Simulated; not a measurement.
# Foreign atoms in GaN: formation energies and levels

Foreign atoms in GaN (P6₃mc): Ba on a Ga site (Ba_Ga); Sb on a Ga site (Sb_Ga); Pt on a Ga site (Pt_Ga); Pb on a Ga site (Pb_Ga); Sn on a Ga site (Sn_Ga); C on a Ga site (C_Ga). All were run with r²SCAN. Each line is the lowest formation energy of one defect, its slope the charge, its dots the transition levels. Chemical potentials are those of the pure elements.

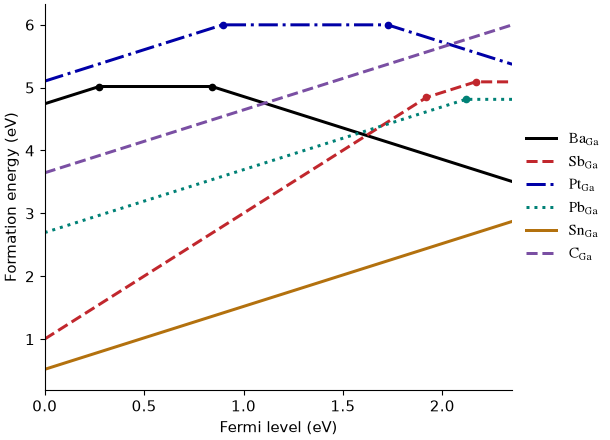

Sn_Ga and C_Ga are donors for every position of the Fermi level in the gap. Sb_Ga and Pb_Ga are donors with their level in the gap; Sb_Ga has the shallowest, 0.18 eV below the conduction edge. Ba_Ga and Pt_Ga can act either way, depending on the Fermi level.

| defect | charge states | transition levels above the valence edge (eV) |
| --- | --- | --- |
| Ba_Ga | +1 to −1 | +1/0 at 0.27 and 0/−1 at 0.84 |
| Sb_Ga | +2 to 0 | +2/+1 at 1.92 and +1/0 at 2.17 |
| Pt_Ga | +1 to −1 | +1/0 at 0.90 and 0/−1 at 1.72 |
| Pb_Ga | +1 to −1 | +1/0 at 2.12 |
| Sn_Ga | +1 to −1 | none, +1 throughout |
| C_Ga | +1 to −1 | none, +1 throughout |

Charged states carry finite-size corrections of up to 1.23 eV. Levels within about 0.2 eV of a band edge can't be told from shallow ones in a cell of 72 atoms. The gap is 2.35 eV in r²SCAN, as a rule still less than the measured one. Compounds of the foreign elements can set lower chemical potentials, which raises each defect's energy by an amount of its own and leaves its levels alone; so compare slopes and levels rather than heights.

Values given without a source come from calculations.

Measured cost of this study's runs, whether or not they are used above, on shared hosts:

| run | level | formula | atoms | charge | k-mesh | cutoff | hardware | runs | wall time |
| --- | --- | --- | --- | --- | --- | --- | --- | --- | --- |
| relaxation of atoms | r2SCAN | BaGa35N36; Ga35SbN36 | 72 | -1 to +2 | 1×1×1 | 500 eV | 4 threads of Arm Neoverse V1 | 4 | 3.5 to 12 min each |
| relaxation of atoms | r2SCAN, spin-polarised | BaGa35N36; Ga35SbN36 | 72 | -1 to +1 | 1×1×1 | 500 eV | 4 threads of Arm Neoverse V1 | 4 | 9.6 to 23 min each |
| relaxation of atoms and bands | r2SCAN | GaN | 4 | 0 | 3×3×2 | 500 eV | 4 threads of Arm Neoverse V1 | 2 | 6.9 to 8.6 s each |
| SCF, from a saved state | r2SCAN | BaGa35N36; Ga35SbN36 | 72 | -1 to +2 | 2×2×2 | 500 eV | 4 threads of Arm Neoverse V1 | 7 | 3.3 to 4.5 min each |
| SCF, from a saved state | r2SCAN, spin-polarised | BaGa35N36 | 72 | 0 | 2×2×2 | 500 eV | 4 threads of Arm Neoverse V1 | 3 | 12 to 17 min each |
| SCF and fields at the nuclei, from a saved state | r2SCAN, spin-polarised | BaGa35N36; Ga35SbN36 | 72 | -1 to +1 | 2×2×2 | 500 eV | 4 threads of Arm Neoverse V1 | 4 | 7.7 to 11 min each |
| SCF and bands | r2SCAN | GaN | 4 | 0 | 6×6×4 | 500 eV | 4 threads of Arm Neoverse V1 | 2 | 5.8 to 6.5 s each |
| place-levels (post-processing) | r2SCAN | BaGa35N36; Ga35SbN36 | 72 | 0 | – | – | 4 threads of Arm Neoverse V1 | 2 | 0.53 to 0.59 s each |
| relaxation of atoms | r2SCAN | Ga35PtN36 | 72 | -1 to +1 | 1×1×1 | 500 eV | 4 threads of Intel Xeon Platinum 8259CL at 2.50GHz (Skylake/Cascade Lake) | 2 | 5.2 to 6.2 min each |
| relaxation of atoms | r2SCAN, spin-polarised | Ga35PtN36 | 72 | -1 to +1 | 1×1×1 | 500 eV | 4 threads of Intel Xeon Platinum 8259CL at 2.50GHz (Skylake/Cascade Lake) | 3 | 7.2 to 14 min each |
| relaxation of atoms and bands | r2SCAN | GaN | 4 | 0 | 3×3×2 | 500 eV | 4 threads of Intel Xeon Platinum 8259CL at 2.50GHz (Skylake/Cascade Lake) | 1 | 7.9 s |
| SCF, from a saved state | r2SCAN | Ga35PtN36 | 72 | -1 to +1 | 2×2×2 | 500 eV | 4 threads of Intel Xeon Platinum 8259CL at 2.50GHz (Skylake/Cascade Lake) | 2 | 2.7 to 2.9 min each |
| SCF, from a saved state | r2SCAN, spin-polarised | Ga35PtN36 | 72 | 0 | 2×2×2 | 500 eV | 4 threads of Intel Xeon Platinum 8259CL at 2.50GHz (Skylake/Cascade Lake) | 4 | 9.2 to 11 min each |
| SCF and fields at the nuclei, from a saved state | r2SCAN, spin-polarised | Ga35PtN36 | 72 | -1 to +1 | 2×2×2 | 500 eV | 4 threads of Intel Xeon Platinum 8259CL at 2.50GHz (Skylake/Cascade Lake) | 3 | 5.1 to 5.8 min each |
| SCF and bands | r2SCAN | GaN | 4 | 0 | 6×6×4 | 500 eV | 4 threads of Intel Xeon Platinum 8259CL at 2.50GHz (Skylake/Cascade Lake) | 1 | 5.2 s |
| place-levels (post-processing) | r2SCAN | Ga35PtN36 | 72 | 0 | – | – | 4 threads of Intel Xeon Platinum 8259CL at 2.50GHz (Skylake/Cascade Lake) | 1 | 0.93 s |
| relaxation of atoms | r2SCAN | Ga35PbN36 | 72 | -1 to +1 | 1×1×1 | 500 eV | 4 threads of Arm Neoverse V2 | 2 | 2.5 to 4.9 min each |
| relaxation of atoms | r2SCAN, spin-polarised | Ga35PbN36 | 72 | 0 to +1 | 1×1×1 | 500 eV | 4 threads of Arm Neoverse V2 | 2 | 6.5 to 7.4 min each |
| relaxation of atoms and bands | r2SCAN | GaN | 4 | 0 | 3×3×2 | 500 eV | 4 threads of Arm Neoverse V2 | 1 | 5.7 s |
| SCF, from a saved state | r2SCAN | Ga35PbN36 | 72 | -1 to +1 | 2×2×2 | 500 eV | 4 threads of Arm Neoverse V2 | 2 | 2.8 to 3.1 min each |
| SCF, from a saved state | r2SCAN, spin-polarised | Ga35PbN36 | 72 | 0 | 2×2×2 | 500 eV | 4 threads of Arm Neoverse V2 | 3 | 6.9 to 7.2 min each |
| SCF and fields at the nuclei, from a saved state | r2SCAN, spin-polarised | Ga35PbN36 | 72 | 0 to +1 | 2×2×2 | 500 eV | 4 threads of Arm Neoverse V2 | 2 | 5.5 to 7 min each |
| SCF and bands | r2SCAN | GaN | 4 | 0 | 6×6×4 | 500 eV | 4 threads of Arm Neoverse V2 | 1 | 4.7 s |
| place-levels (post-processing) | r2SCAN | Ga35PbN36 | 72 | 0 | – | – | 4 threads of Arm Neoverse V2 | 1 | 0.42 s |
| relaxation of atoms | r2SCAN | Ga35SnN36 | 72 | -1 to +1 | 1×1×1 | 500 eV | 8 threads of Arm Neoverse V1 | 2 | 84 s to 3.9 min each |
| relaxation of atoms | r2SCAN, spin-polarised | Ga35SnN36 | 72 | 0 | 1×1×1 | 500 eV | 8 threads of Arm Neoverse V1 | 1 | 4.3 min |
| relaxation of atoms and bands | r2SCAN | GaN | 4 | 0 | 3×3×2 | 500 eV | 8 threads of Arm Neoverse V1 | 1 | 4.2 s |
| SCF, from a saved state | r2SCAN | Ga35SnN36 | 72 | -1 to +1 | 2×2×2 | 500 eV | 8 threads of Arm Neoverse V1 | 2 | 1.9 min each |
| SCF, from a saved state | r2SCAN, spin-polarised | Ga35SnN36 | 72 | 0 | 2×2×2 | 500 eV | 8 threads of Arm Neoverse V1 | 2 | 4.3 to 4.4 min each |
| SCF and fields at the nuclei, from a saved state | r2SCAN, spin-polarised | Ga35SnN36 | 72 | 0 | 2×2×2 | 500 eV | 8 threads of Arm Neoverse V1 | 1 | 4.5 min |
| SCF and bands | r2SCAN | GaN | 4 | 0 | 6×6×4 | 500 eV | 8 threads of Arm Neoverse V1 | 1 | 3.3 s |
| place-levels (post-processing) | r2SCAN | Ga35SnN36 | 72 | 0 | – | – | 8 threads of Arm Neoverse V1 | 1 | 0.35 s |
| relaxation of atoms | r2SCAN | Ga35CN36 | 72 | -1 to +1 | 1×1×1 | 500 eV | 8 threads of Arm Neoverse N1 | 2 | 4.5 to 10 min each |
| relaxation of atoms | r2SCAN, spin-polarised | Ga35CN36 | 72 | 0 | 1×1×1 | 500 eV | 8 threads of Arm Neoverse N1 | 1 | 15 min |
| relaxation of atoms and bands | r2SCAN | GaN | 4 | 0 | 3×3×2 | 500 eV | 8 threads of Arm Neoverse N1 | 1 | 12 s |
| SCF, from a saved state | r2SCAN | Ga35CN36 | 72 | -1 to +1 | 2×2×2 | 500 eV | 8 threads of Arm Neoverse N1 | 2 | 3.1 to 3.6 min each |
| SCF, from a saved state | r2SCAN, spin-polarised | Ga35CN36 | 72 | 0 | 2×2×2 | 500 eV | 8 threads of Arm Neoverse N1 | 2 | 7.8 to 9.5 min each |
| SCF and fields at the nuclei, from a saved state | r2SCAN, spin-polarised | Ga35CN36 | 72 | 0 | 2×2×2 | 500 eV | 8 threads of Arm Neoverse N1 | 1 | 7.1 min |
| SCF and bands | r2SCAN | GaN | 4 | 0 | 6×6×4 | 500 eV | 8 threads of Arm Neoverse N1 | 1 | 8.6 s |
| place-levels (post-processing) | r2SCAN | Ga35CN36 | 72 | 0 | – | – | 8 threads of Arm Neoverse N1 | 1 | 0.7 s |

Each time is that of one step. Some steps read the files of earlier runs, which need not all be listed here.
